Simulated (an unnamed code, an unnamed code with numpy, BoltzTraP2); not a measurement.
**GaAs: deformation potentials from strained cells**

What does a small strain do to the gap and valleys of GaAs?

Main program and level: unnamed code; DFT LDA, scalar-relativistic, plane waves, PAW.

**What experiment says.**

“Evidence of valence band perturbations in GaAsN/GaAs(001): A combined variable-angle spectroscopic ellipsometry and modulated photoreflectance investigation” (2008, arxiv:0805.2212) reports for GaAs, zincblende, by variable-angle spectroscopic ellipsometry, parametric critical-point fit (semi-insulating GaAs(001) reference substrate with native oxide, 300 K): band gap (direct gap E0 at Gamma from ellipsometry) 1.412 ± 0.01 eV.

Report form: the programs' logs are mostly left out.

### 1. The starting structure

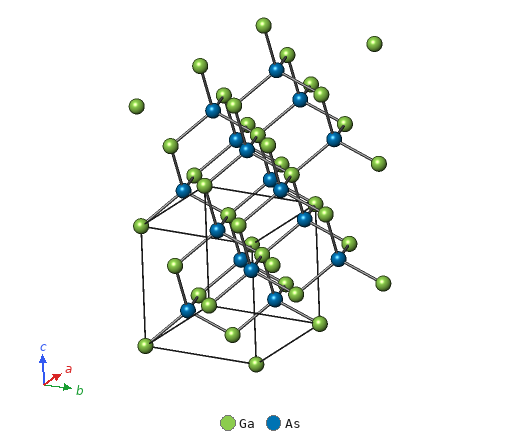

Start, viewed from a free direction; gallium green, arsenic blue. 2×1×2 cells are drawn. This picture shows the conventional cell, with its axes. Bonds to atoms that aren't drawn are left out. Some periodic images of atoms are drawn too.

As a file:

```cif
data_structure
_symmetry_space_group_name_H-M 'P 1'
_symmetry_Int_Tables_number 1
_cell_length_a 3.9978
_cell_length_b 3.9978
_cell_length_c 3.9978
_cell_angle_alpha 60.000
_cell_angle_beta 60.000
_cell_angle_gamma 60.000
_cell_volume 45.18
loop_
_atom_site_label
_atom_site_type_symbol
_atom_site_fract_x
_atom_site_fract_y
_atom_site_fract_z
_atom_site_occupancy
Ga1 Ga 0.00000 0.00000 0.00000 1
As2 As 0.75000 0.75000 0.75000 1
```

### 2. The cell as tabulated

The cell keeps its given size, so that the results do not carry the functional's error in volume. Symmetry or small forces leave the ions in place.

Contents of input.yaml:

```yaml
crystal:
  lattice:
    - [0.0, 2.82685, 2.82685]
    - [2.82685, 0.0, 2.82685]
    - [2.82685, 2.82685, 0.0]
  atoms:
    - { symbol: Ga, position: [0.0, 0.0, 0.0] }
    - { symbol: As, position: [0.75, 0.75, 0.75] }
kpoints:
  mp_grid: { grid: [12, 12, 12] }
hamiltonian:
  xc: lda
scf:
  occupations: { method: gaussian, width: 0.01 }
output:
  forces: true
  stress: true
  eigenvalues: true
  populations: true
```

Command:

```bash
dft run input.yaml --threads 4 --pin off --max-ram 9216MiB --backend cpu --events-out ev --progress --plain --runs-dir out
```

Run time: 1.3 s. Hardware: 4 threads of Intel Xeon Platinum 8375C at 2.90GHz (Ice Lake), shared host; peak memory 0.46 GiB.

This step gave:

```yaml
free_energy: -8481.2904 eV
pressure: -1.877 GPa
energy_per_atom: -4240.6452 eV
volume_per_atom: 22.59 Å³
vbm_k: 0, 0, 0
cbm_k: 0, 0, 0
gap_on_the_ground_state_mesh: 0.2848 eV
direct_gap_on_the_ground_state_mesh: 0.2848 eV
```

The run ends at a pressure of -1.88 GPa.

### 3. Effective masses

The curvature is taken from levels at small steps around each extremum, in 13 directions and at two step lengths.

input.yaml, the sections that differ from step 2:

```yaml
scf:
  occupations: { method: gaussian, width: 0.01 }
  n_extra_bands: 8
output:
  eigenvalues: true
  eigenstates:
    kpoints:
      - [0.0, 0.0, 0.0]
      - [0.0, 0.003599257, 0.003599257]
      - [0.003599257, 0.0, 0.003599257]
      - [0.003599257, 0.003599257, 0.0]
      - [0.002545059, 0.002545059, 0.005090118]
      - [-0.002545059, 0.002545059, 0.0]
      - [0.002545059, 0.005090118, 0.002545059]
      - [-0.002545059, 0.0, 0.002545059]
      [... 151 more points cut here ...]
checkpoint:
  read: start.run
  write: ck
  compress: false
  write_wavefunctions: false
  write_every: 100000
# crystal, kpoints, hamiltonian: as in step 2
```

The job ended after 2.7 s (4 threads; peak memory 0.46 GiB).

This step gave:

| Property | Result |
| --- | --- |
| gap | 0.2848 eV |
| least direct gap at the extrema | 0.2848 eV |

Principal masses from central differences at 0.008 and 0.03 1/Å; none where several bands meet, where no mass tensor could be fitted or where the gap at the point is too small for a parabola. Band extrema:

| band | point | k1 | k2 | k3 | valleys in the zone | degeneracy | E - E_VBM (eV) | direct gap there (eV) | m1 (m_e) | m2 (m_e) | m3 (m_e) | DOS mass of one valley (m_e) | conductivity mass (m_e) | non-parabolicity (1/eV) |
| --- | --- | --- | --- | --- | --- | --- | --- | --- | --- | --- | --- | --- | --- | --- |
| conduction | Γ | 0 | 0 | 0 | 1 | 1 | 0.2848 | 0.2848 | 0.0175 | 0.0175 | 0.0175 | 0.0175 | 0.0175 | 3.2 |
| conduction | L | 0 | 0 | -0.5 | 4 | 1 | 0.8478 | 1.991 | 0.0965 | 0.0965 | 1.72 | 0.252 | 0.141 | 0.48 |
| valence | Γ | 0 | 0 | 0 | 1 | 3 | 0 | 0.2848 | - | - | - | - | - | - |

The refined gap is 0.285 eV, within a few meV of the value on the ground-state mesh. The valence top is threefold here, which spin–orbit coupling would split.

### 4. Strained cell: uniform, +0.5 %

Uniform scaling of the cell gives the volume potentials and the stiffness against it.

The cell differs from the one that the last finished run ended in (a 3.998 → 4.018 Å, b 3.998 → 4.018 Å, c 3.998 → 4.018 Å).

Contents of input.yaml:

```yaml
crystal:
  lattice:
    - [0.0, 2.84098425, 2.84098425]
    - [2.84098425, 0.0, 2.84098425]
    - [2.84098425, 2.84098425, 0.0]
  atoms:
    - { symbol: Ga, position: [0.0, 0.0, 0.0] }
    - { symbol: As, position: [0.75, 0.75, 0.75] }
kpoints:
  mp_grid: { grid: [8, 8, 8] }
hamiltonian:
  xc: lda
scf:
  occupations: { method: gaussian, width: 0.01 }
  n_extra_bands: 8
output:
  forces: true
  stress: true
  eigenvalues: true
  eigenstates:
    kpoints:
      - [0.0, 0.0, 0.0]
      - [0.0, 0.5, 0.0]
      - [0.5, 0.0, 0.0]
      - [0.0, 0.0, 0.5]
      - [0.5, 0.5, 0.5]
      - [0.0, 0.0, 0.0]
  write_potential: true
  volumetric_format: npy
```

The job ended after 0.93 s (4 threads; peak memory 0.41 GiB).

From the run's Fermi level; bands 1 to 14 are filled. Levels at the listed points:

| k1 | k2 | k3 | band 12 (eV) | band 13 (eV) | band 14 (eV) | band 15 (eV) | band 16 (eV) | band 17 (eV) |
| --- | --- | --- | --- | --- | --- | --- | --- | --- |
| 0 | 0 | 0 | -0.0867 | -0.0867 | -0.0867 | 0.086 | 3.594 | 3.594 |
| 0 | 0.5 | 0 | -6.698 | -1.208 | -1.208 | 0.718 | 4.502 | 4.502 |
| 0.5 | 0 | 0 | -6.698 | -1.208 | -1.208 | 0.718 | 4.502 | 4.502 |
| 0 | 0 | 0.5 | -6.698 | -1.208 | -1.208 | 0.718 | 4.502 | 4.502 |
| 0.5 | 0.5 | 0.5 | -6.698 | -1.208 | -1.208 | 0.718 | 4.502 | 4.502 |
| 0 | 0 | 0 | -0.0867 | -0.0867 | -0.0867 | 0.086 | 3.594 | 3.594 |

The pressure is -2.85 GPa.

The run ends at a pressure of -2.85 GPa.

### 5. Strained cell: uniform, -0.5 %

The same strain reversed: the difference of the two runs gives the linear term.

The cell differs from the one that the last finished run ended in (a 4.018 → 3.978 Å, b 4.018 → 3.978 Å, c 4.018 → 3.978 Å).

Edit input.yaml of step 4 so:

```diff
@@ -2,5 +2,5 @@
   lattice:
-    - [0.0, 2.84098425, 2.84098425]
-    - [2.84098425, 0.0, 2.84098425]
-    - [2.84098425, 2.84098425, 0.0]
+    - [0.0, 2.81271575, 2.81271575]
+    - [2.81271575, 0.0, 2.81271575]
+    - [2.81271575, 2.81271575, 0.0]
   atoms:
```

It took 0.9 s on 4 threads; peak memory 0.41 GiB; 2.7 s of CPU time.

From the run's Fermi level; bands 1 to 14 are filled. Levels at the listed points:

| k1 | k2 | k3 | band 12 (eV) | band 13 (eV) | band 14 (eV) | band 15 (eV) | band 16 (eV) | band 17 (eV) |
| --- | --- | --- | --- | --- | --- | --- | --- | --- |
| 0 | 0 | 0 | -0.1981 | -0.1981 | -0.1981 | 0.1979 | 3.492 | 3.492 |
| 0 | 0.5 | 0 | -6.971 | -1.365 | -1.365 | 0.6901 | 4.403 | 4.403 |
| 0.5 | 0 | 0 | -6.971 | -1.365 | -1.365 | 0.6901 | 4.403 | 4.403 |
| 0 | 0 | 0.5 | -6.971 | -1.365 | -1.365 | 0.6901 | 4.403 | 4.403 |
| 0.5 | 0.5 | 0.5 | -6.971 | -1.365 | -1.365 | 0.6901 | 4.403 | 4.403 |
| 0 | 0 | 0 | -0.1981 | -0.1981 | -0.1981 | 0.1979 | 3.492 | 3.492 |

The pressure is -0.89 GPa.

The run ends at a pressure of -0.89 GPa.

### 6. Strained cell: along z, +0.5 %

A stretch along z lowers the symmetry: it can split degenerate edges and shift valleys on the z axis against those on x and y.

The cell differs from the one that the last finished run ended in (a 3.978 → 4.008 Å, b 3.978 → 4.008 Å, c 3.978 → 3.998 Å).

Edit input.yaml of step 5 so:

```diff
@@ -2,5 +2,5 @@
   lattice:
-    - [0.0, 2.81271575, 2.81271575]
-    - [2.81271575, 0.0, 2.81271575]
-    - [2.81271575, 2.81271575, 0.0]
+    - [0.0, 2.82685, 2.84098425]
+    - [2.82685, 0.0, 2.84098425]
+    - [2.82685, 2.82685, 0.0]
   atoms:
```

It took 1.5 s on 4 threads; peak memory 0.46 GiB.

From the run's Fermi level; bands 1 to 14 are filled. Levels at the listed points:

| k1 | k2 | k3 | band 12 (eV) | band 13 (eV) | band 14 (eV) | band 15 (eV) | band 16 (eV) | band 17 (eV) |
| --- | --- | --- | --- | --- | --- | --- | --- | --- |
| 0 | 0 | 0 | -0.1472 | -0.1185 | -0.1185 | 0.1182 | 3.552 | 3.552 |
| 0 | 0.5 | 0 | -6.792 | -1.285 | -1.244 | 0.7037 | 4.448 | 4.482 |
| 0.5 | 0 | 0 | -6.792 | -1.285 | -1.244 | 0.7037 | 4.448 | 4.482 |
| 0 | 0 | 0.5 | -6.792 | -1.285 | -1.244 | 0.7037 | 4.448 | 4.482 |
| 0.5 | 0.5 | 0.5 | -6.792 | -1.285 | -1.244 | 0.7037 | 4.448 | 4.482 |
| 0 | 0 | 0 | -0.1472 | -0.1185 | -0.1185 | 0.1182 | 3.552 | 3.552 |

The run ends at a pressure of -2.23 GPa.

### 7. Strained cell: along z, -0.5 %

The cell differs from the one that the last finished run ended in (a 4.008 → 3.988 Å, b 4.008 → 3.988 Å, γ 59.8 → 60.2°).

Edit input.yaml of step 6 so:

```diff
@@ -2,4 +2,4 @@
   lattice:
-    - [0.0, 2.82685, 2.84098425]
-    - [2.82685, 0.0, 2.84098425]
+    - [0.0, 2.82685, 2.81271575]
+    - [2.82685, 0.0, 2.81271575]
     - [2.82685, 2.82685, 0.0]
```

The job ended after 1.4 s (4 threads; peak memory 0.46 GiB; 4.8 s of CPU time).

From the run's Fermi level; bands 1 to 14 are filled. Levels at the listed points:

| k1 | k2 | k3 | band 12 (eV) | band 13 (eV) | band 14 (eV) | band 15 (eV) | band 16 (eV) | band 17 (eV) |
| --- | --- | --- | --- | --- | --- | --- | --- | --- |
| 0 | 0 | 0 | -0.1794 | -0.1794 | -0.1508 | 0.1508 | 3.508 | 3.522 |
| 0 | 0.5 | 0 | -6.887 | -1.342 | -1.301 | 0.6898 | 4.41 | 4.445 |
| 0.5 | 0 | 0 | -6.887 | -1.342 | -1.301 | 0.6898 | 4.41 | 4.445 |
| 0 | 0 | 0.5 | -6.887 | -1.342 | -1.301 | 0.6898 | 4.41 | 4.445 |
| 0.5 | 0.5 | 0.5 | -6.887 | -1.342 | -1.301 | 0.6898 | 4.41 | 4.445 |
| 0 | 0 | 0 | -0.1794 | -0.1794 | -0.1508 | 0.1508 | 3.508 | 3.522 |

The run ends at a pressure of -1.58 GPa.

### 8. Strained cell: shear along [111], +0.5 %

A shear along [111] gives the trigonal potential and C44. The ions follow it, since the sublattices can shift against each other.

The cell differs from the one that the last finished run ended in (a 3.988 → 4.018 Å, b 3.988 → 4.018 Å, c 3.998 → 4.018 Å, α 59.9 → 59.3°, β 59.9 → 59.3°, γ 60.2 → 59.3°).

input.yaml, the sections that differ from step 7:

```yaml
crystal:
  lattice:
    - [0.0282685, 2.84098425, 2.84098425]
    - [2.84098425, 0.0282685, 2.84098425]
    - [2.84098425, 2.84098425, 0.0282685]
  atoms:
    - { symbol: Ga, position: [0.0, 0.0, 0.0] }
    - { symbol: As, position: [0.75, 0.75, 0.75] }
relax:
  adjacent_minimum: "off"
  f_tol: 0.002
  max_steps: 30
# kpoints, hamiltonian, scf, output: as in step 7
```

Elapsed: 4.3 s, on 4 threads; peak memory 0.48 GiB; 15 s of CPU time.

From the run's Fermi level; bands 1 to 14 are filled. Levels at the listed points:

| k1 | k2 | k3 | band 12 (eV) | band 13 (eV) | band 14 (eV) | band 15 (eV) | band 16 (eV) | band 17 (eV) |
| --- | --- | --- | --- | --- | --- | --- | --- | --- |
| 0 | 0 | 0 | -0.2375 | -0.1217 | -0.1217 | 0.1214 | 3.426 | 3.583 |
| 0 | 0.5 | 0 | -6.842 | -1.355 | -1.298 | 0.6397 | 4.381 | 4.446 |
| 0.5 | 0 | 0 | -6.842 | -1.355 | -1.298 | 0.6397 | 4.381 | 4.446 |
| 0 | 0 | 0.5 | -6.842 | -1.355 | -1.298 | 0.6397 | 4.381 | 4.446 |
| 0.5 | 0.5 | 0.5 | -6.873 | -1.23 | -1.23 | 0.8272 | 4.506 | 4.506 |
| 0 | 0 | 0 | -0.2375 | -0.1217 | -0.1217 | 0.1214 | 3.426 | 3.583 |

The relaxation ends 0.3 meV an atom lower, with a largest force component of 7.9e-5 eV/Å.

### 9. Strained cell: shear along [111], -0.5 %

The opposite sign, so that central differences cancel the even orders.

The cell differs from the one that the last finished run ended in (a 4.018 → 3.978 Å, b 4.018 → 3.978 Å, c 4.018 → 3.978 Å, α 59.3 → 60.7°, β 59.3 → 60.7°, γ 59.3 → 60.7°).

Edit input.yaml of step 8 so:

```diff
@@ -2,5 +2,5 @@
   lattice:
-    - [0.0282685, 2.84098425, 2.84098425]
-    - [2.84098425, 0.0282685, 2.84098425]
-    - [2.84098425, 2.84098425, 0.0282685]
+    - [-0.0282685, 2.81271575, 2.81271575]
+    - [2.81271575, -0.0282685, 2.81271575]
+    - [2.81271575, 2.81271575, -0.0282685]
   atoms:
```

It took 4.2 s on 4 threads; peak memory 0.49 GiB.

From the run's Fermi level; bands 1 to 14 are filled. Levels at the listed points:

| k1 | k2 | k3 | band 12 (eV) | band 13 (eV) | band 14 (eV) | band 15 (eV) | band 16 (eV) | band 17 (eV) |
| --- | --- | --- | --- | --- | --- | --- | --- | --- |
| 0 | 0 | 0 | -0.2105 | -0.2105 | -0.1089 | 0.1089 | 3.458 | 3.458 |
| 0 | 0.5 | 0 | -6.874 | -1.322 | -1.266 | 0.7176 | 4.413 | 4.478 |
| 0.5 | 0 | 0 | -6.874 | -1.322 | -1.266 | 0.7176 | 4.413 | 4.478 |
| 0 | 0 | 0.5 | -6.874 | -1.322 | -1.266 | 0.7176 | 4.413 | 4.478 |
| 0.5 | 0.5 | 0.5 | -6.84 | -1.39 | -1.39 | 0.5316 | 4.349 | 4.349 |
| 0 | 0 | 0 | -0.2105 | -0.2105 | -0.1089 | 0.1089 | 3.458 | 3.458 |

The relaxation ends 0.4 meV an atom lower, with a largest force component of 2.0e-4 eV/Å.

### 10. Deformation potentials

Levels of different cells share no zero. Differences between bands need none; single edges are taken against the potential at the nuclei and a deep semicore band.

This step: DFT LDA, scalar-relativistic, plane waves, PAW (unnamed code with numpy post-processing).

This step gave:

| Item | Value |
| --- | --- |
| bulk modulus | 65.6 GPa |
| conduction volume potential | -8.543 eV, from the deepest semicore band |
| valence volume potential | -1.1 eV, from the deepest semicore band |
| C11 | 108 GPa |
| C12 | 44.3 GPa |
| C44 | 56 GPa |
| shear deformation potential b | -1.913 eV (Bir-Pikus, valence band at Γ) |
| shear deformation potential d | -4.183 eV (Bir-Pikus, valence band at Γ) |
| Ξu of the L valleys | 14.01 eV, Herring-Vogt Xi_u of that conduction valley |
| effective acoustic potentials | 8.54, 5.94 eV, electrons and holes, as the scattering model takes them: the volume part, with a shear part where a uniaxial potential or b and d were obtained; below cubic symmetry the r.m.s. over the strain directions that were run, each counted once |
| volume deformation potential of the gap | -7.443 eV, dE_gap/dlnV |
| pressure coefficient of the gap | 113.5 meV/GPa |

Central differences at +-0.005; hydro per unit volume strain; trig: xy = yz = xz; mean over a degenerate set; potential at the nuclei: smooth potential under a Gaussian of 0.2 Å, mean over atoms; neither reference gives absolute potentials. Deformation, by row:

| strain | band | point | kx (Å⁻¹) | ky (Å⁻¹) | kz (Å⁻¹) | dE/d(strain), from the electrostatic potential at the nuclei (eV) | the same from the deepest semicore band (eV) | lowest branch less the mean (eV) | highest branch less the mean (eV) |
| --- | --- | --- | --- | --- | --- | --- | --- | --- | --- |
| hydro | conduction | Γ | 0 | 0 | 0 | -8.832 | -8.543 | - | - |
| hydro | conduction | L | -0.556 | 0.556 | -0.556 | -4.176 | -3.886 | - | - |
| hydro | valence | Γ | 0 | 0 | 0 | -1.389 | -1.1 | 0 | 0 |
| zz | conduction | Γ | 0 | 0 | 0 | -8.839 | -8.54 | - | - |
| zz | conduction | L | -0.556 | 0.556 | -0.556 | -4.181 | -3.882 | - | - |
| zz | valence | Γ | 0 | 0 | 0 | -1.395 | -1.097 | -3.827 | 1.913 |
| trig | conduction | Γ | 0 | 0 | 0 | -0.303 | -0.271 | - | - |
| trig | conduction | L | -0.556 | 0.556 | -0.556 | -9.344 | -9.312 | - | - |
| trig | conduction | L | -0.556 | -0.556 | -0.556 | 28.01 | 28.04 | - | - |
| trig | valence | Γ | 0 | 0 | 0 | 0.084 | 0.116 | -14.49 | 7.246 |

One per cent more volume, by uniform scaling, moves the gap of 0.28 eV by -74 meV.

### 11. What came out

```yaml
bulk_modulus: 65.6 GPa
conduction_volume_potential: -8.543 eV, from the deepest semicore band
valence_volume_potential: -1.1 eV, from the deepest semicore band
c11: 108 GPa
c12: 44.3 GPa
c44: 56 GPa
shear_deformation_potential_b: -1.913 eV (Bir-Pikus, valence band at Γ)
shear_deformation_potential_d: -4.183 eV (Bir-Pikus, valence band at Γ)
u_of_the_l_valleys: 14.01 eV, Herring-Vogt Xi_u of that conduction valley
effective_acoustic_potentials: 8.54, 5.94 eV, electrons and holes, as the scattering model takes them: the volume part, with a shear part where a uniaxial potential or b and d were obtained; below cubic symmetry the r.m.s. over the strain directions that were run, each counted once
volume_deformation_potential_of_the_gap: -7.443 eV, dE_gap/dlnV
pressure_coefficient_of_the_gap: 113.5 meV/GPa
```

In words: The gap changes by -7.44 eV per unit of uniform volume strain, and by 114 meV per GPa of hydrostatic pressure. Uniform shrinking of the cell opens the gap. Strain of the matching symmetry splits the higher L valleys, which are nearly empty at low doping. Differences between bands need no reference. Shifts of a single edge depend on the reference, and neither one used here is absolute. Spin–orbit coupling is left out, which can shift and split bands of the heavier elements. The cell is held at the given size, where this functional leaves a pressure of -1.9 GPa; gaps, masses and elastic constants belong to that cell.

Calculation against experiment:

| quantity | measured | LDA |
| --- | --- | --- |
| band gap (direct gap) (eV) | 1.412 | 0.28 (-1.13 eV) |

Measured values from arxiv:0805.2212 (2008).

How well it matches: The band gap is off by -1.13 eV: a clear miss. Local and semilocal functionals usually give gaps below the measured ones. Zero-point and thermal motion shift the measured gap. No cell relaxation is part of this session.

[Launcher and loader lines and one remark on files are left out of these logs.]

[Logs are printed without paths, hosts, clocks, repeated set-up lines and the standing remarks that a program may print on its own settings, such as how far it seeks lower states.]

[Hosts, paths, dates, database ids (printed as entryN), source tags and the programs' standing remarks are cut or masked in the printed files.]
